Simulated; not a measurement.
# Quasi-harmonic free energies of Mo

Mo (space group Im3̄m, No. 229). Phonons at six volumes (PBEsol) give the vibrational free energy that is added to the static energy. Triangles mark the minima; the curves are shifted so that they don't overlap.

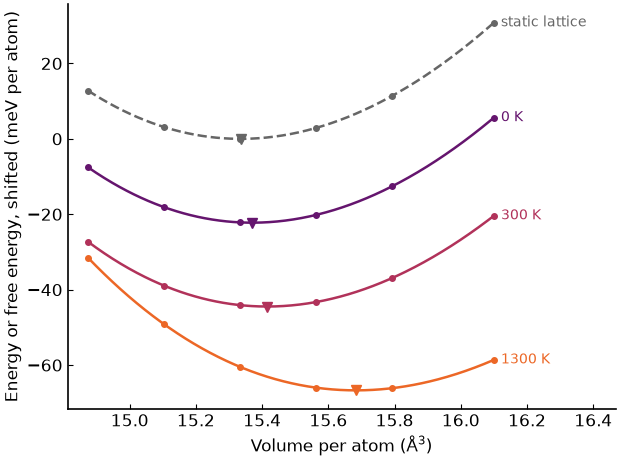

Zero-point vibrations alone move the best volume from 15.33 to 15.37 Å³ per atom, by 0.22 %. At 1300 K the minimum lies at 15.68 Å³, 2.0 % above that at 0 K. Where phonons soften on expansion, a larger volume gains entropy, and with temperature that outweighs the elastic cost.

Unless a measurement is named, the values are calculated.

Cost of the run (DFPT phonons, PBEsol, Mo, 1 atom, k-mesh 20×20×20, cutoff 420 eV, q-mesh 4×4×4): 65 s of wall time on 8 threads of Arm Neoverse V2, shared host.
